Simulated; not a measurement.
# YbPd (Pm-3m): heat capacity C_V against temperature, fitted and tested on a withheld row

System: YbPd (Pm-3m), 1 Yb and 1 Pd in the cell. Cell as run: a = 3.424, b = 3.424, c = 3.424 Å, angles 90.0, 90.0, 90.0°, 2 atoms. From the study “YbPd (Pm-3m): from the cell to its phonons”.

Method: DFT PBEsol, scalar-relativistic, plane waves, PAW. Settings shared by all rows: cutoff 420 eV, 12×12×12 k-mesh, 4×4×4 q-mesh, Methfessel-Paxton occupations, smearing width 0.2 eV. The phonon runs are without spin polarisation, although Yb often carries a moment. The 4f shell is treated without a U, so valence and screening may be off. Spin-orbit coupling is left out, which can matter for the heavy elements here. These are harmonic frequencies at zero temperature: anharmonic shifts, linewidths and thermal expansion are left out.

Harmonic thermodynamic functions per atom, from the density of states. Interpolated from a 4×4×4 q mesh.

Results; the value marked ? is withheld:

| temperature (K) | heat capacity C_V (J/mol-atom/K) |
| --- | --- |
| 0 | 0.00 |
| 50 | 15.26 |
| 100 | 21.74 |
| 200 | ? |
| 300 | 24.55 |
| 400 | 24.72 |
| 500 | 24.80 |
| 600 | 24.84 |
| 700 | 24.87 |
| 800 | 24.89 |
| 900 | 24.90 |
| 1000 | 24.91 |

Choose a law, fit it, and give the withheld heat capacity C_V (temperature = 200 K).

**Law.** At high temperature the harmonic heat capacity approaches 3R as C_V = 3R (1 − Θ²/20T² + b/T⁴), a parabola in 1/T², with Θ the second-moment Debye temperature. Only rows above 0.85 × 3R are used. In symbols, C_V = c0 + c1 w + c2 w², w = 10⁴/T², with heat capacity C_V in J/mol-atom/K.

**Fit.** Least squares on 9 rows gives c0 = 24.9439, c1 = -3.5999 and c2 = 0.39598.

| temperature (K) | w | computed | fit | computed − fit |
| --- | --- | --- | --- | --- |
| 100 | 1 | 21.74 | 21.740 | 0.000 |
| 300 | 0.11111 | 24.55 | 24.549 | 0.001 |
| 400 | 0.0625 | 24.72 | 24.720 | 0.000 |
| 500 | 0.04 | 24.80 | 24.801 | -0.001 |
| 600 | 0.027778 | 24.84 | 24.844 | -0.004 |
| 700 | 0.020408 | 24.87 | 24.871 | -0.001 |
| 800 | 0.015625 | 24.89 | 24.888 | 0.002 |
| 900 | 0.012346 | 24.90 | 24.900 | 0.000 |
| 1000 | 0.01 | 24.91 | 24.908 | 0.002 |

The intercept, 24.94, stands against 3R = 24.94 J/(mol K). From the linear term, Θ = √(−20 × 10⁴ c1 / c0) = 170 K.

**Prediction.** At temperature = 200 K, w = 0.25, so the law predicts 24.069 J/mol-atom/K. The computed value is 24.07 J/mol-atom/K, within one unit of its last digit of the prediction. The row lies between fitted rows, so this is an interpolation. The miss is of the size of the rounding of the printed values.

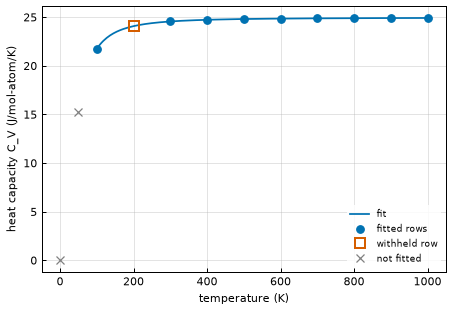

The rows, the fitted law and the withheld row.

The run (DFPT phonons, PBEsol, YbPd, 2 atoms, k-mesh 12×12×12, cutoff 420 eV, q-mesh 4×4×4) took 4.1 min on 8 threads of Arm Neoverse V2, shared host.

[Hosts, paths, dates, database ids (printed as entryN), source tags and the programs' standing remarks are cut or masked in the printed files.]
